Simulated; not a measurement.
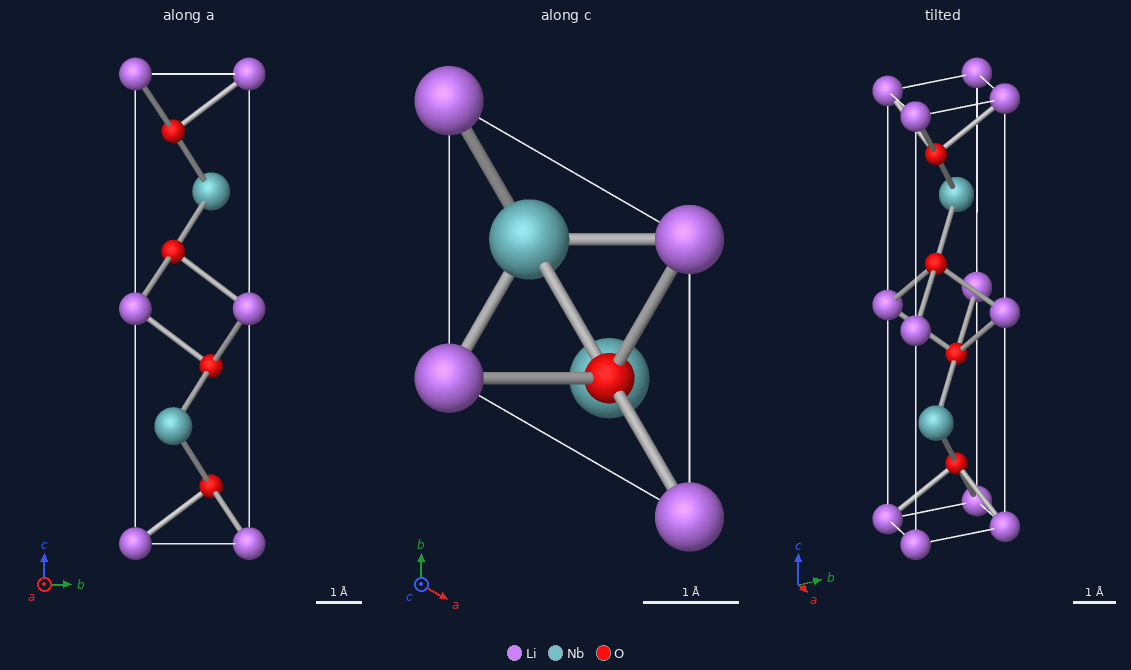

We look at a ball-and-stick model of the crystal along the a axis, along the c axis and slightly off an axis. The conventional unit cell is drawn as a box.

Caption:

The structure is one of LiNbO2. It belongs to space group P6_3/mmc (No. 194) and has a primitive hexagonal lattice. Content of the cell: 2 Li, 2 Nb, 4 O (Z = 2). Li bonds to six O in an octahedral arrangement at about 2.1 Å. Each Nb atom is coordinated by six Nb and six O (about 2.9 Å to Nb, 2.2 Å to O). The O atoms are each bonded to three Li and three Nb in an octahedral arrangement (about 2.1 Å to Li, 2.2 Å to Nb). With all bonds counted the structure is a three-dimensional framework. Leaving out the bonds to Li, what remains is NbO2 layers parallel to (001).

The model was built from a structure listed in the Materials Project. Earlier steps of the study may have refined or changed the cell and positions. The program was used for an electronic-structure calculation on it.

At this level of theory the cell isn't at rest (stretched, at -6 GPa), so its distances can differ from those at equilibrium, the more so the softer the solid.

The PBE+D3(BJ) single point behind this (8 atoms in its input) needed 2.1 s of wall time on one thread of Arm Neoverse V1, with a peak memory of 0.34 GiB. Launch command: `dft run input.yaml --threads 1 --pin off --max-ram 2048MiB --backend cpu --events-out ev --progress --plain --runs-dir out`. The host was shared with other jobs. The program was a development build.
